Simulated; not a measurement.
# TiPt: crystal structure

TiPt, trigonal, space group R3̄m (No. 166), with a = 4.406 Å and c = 22.108 Å. The picture shows the structure after relaxing cell and atoms with PBEsol.

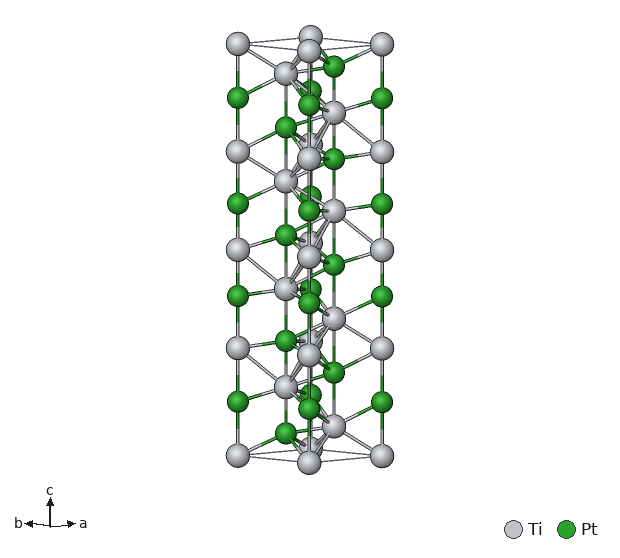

Of the 12 Ti atoms in the cell, 9 have eight Pt and six Ti neighbours, 2.57–3.29 Å away. The other 3 have eight Pt neighbours, two at 2.48 Å and six at 2.66 Å, at the corners of a distorted cube. Of the 12 Pt atoms in the cell, 6 have eight Ti neighbours, three at 2.66 Å and five at 2.86–2.89 Å, at the corners of a distorted cube. The other 6 have eight Ti neighbours, four at 2.48–2.57 Å and four at 2.79–2.81 Å.

The conventional cell holds 12 formula units in 371.7 Å³, which makes a density of 13.02 g/cm³.

Run time: 45 s on 4 threads of Arm Neoverse V2, shared host (cell relaxation, PBEsol, TiPt, 8 atoms, k-mesh 9×9×9, cutoff 420 eV).
